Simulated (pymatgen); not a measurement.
# MnGa₂S₄: X-ray and neutron lines compared

MnGa₂S₄, tetragonal, space group I4̄ (No. 82), with a = 5.453 Å and c = 10.287 Å (computed by DFT). Both patterns were computed from this one structure by kinematic theory, for X-rays of 0.6887 Å and neutrons of 1 Å (nuclear scattering alone). The axis Q = 4π sin θ/λ doesn’t depend on the wavelength, so lines of the same planes stand at the same place.

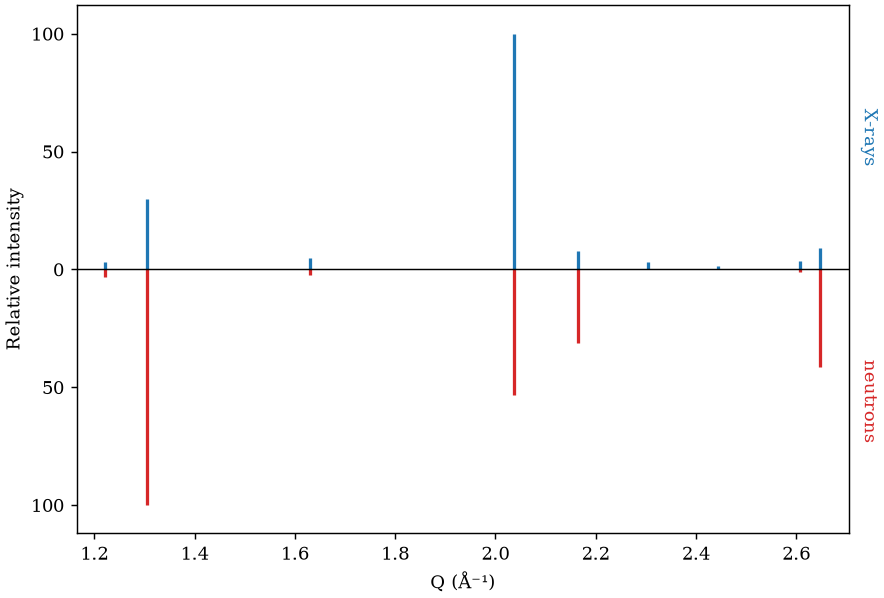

In the range that both cover, (112) (d = 3.085 Å) is the strongest line with X-rays and (101) (d = 4.818 Å) with neutrons. (101) goes from 30 % with X-rays to 100 % with neutrons. (112) goes from 100 % with X-rays to 53 % with neutrons. X-rays scatter from electrons, so Ga with 31 of them outweighs S with 16, and the atoms' scattering falls off towards high Q. Neutrons scatter from nuclei, without such a fall-off, and with scattering lengths that have nothing to do with the number of electrons: 7.3 fm for Ga, −3.7 fm for Mn and 2.8 fm for S. The negative sign of Mn means a phase opposite to that of the other nuclei. The X-ray pattern was computed with B factors of 1.6 to 1.9 Å², the neutron pattern with B factors of 0.7 to 0.8 Å². Both patterns are scaled to their strongest line in the range shown; lines under about 0.5 % are missing. The run says nothing on whether this crystal structure is the stable one.

Measured cost of the runs behind these results (pymatgen, MnGa2S4), all on 1 thread of Arm Neoverse V2, shared host:

| run | wall time |
| --- | --- |
| X-ray powder pattern | 1.2 s |
| neutron powder pattern | 1.3 s |
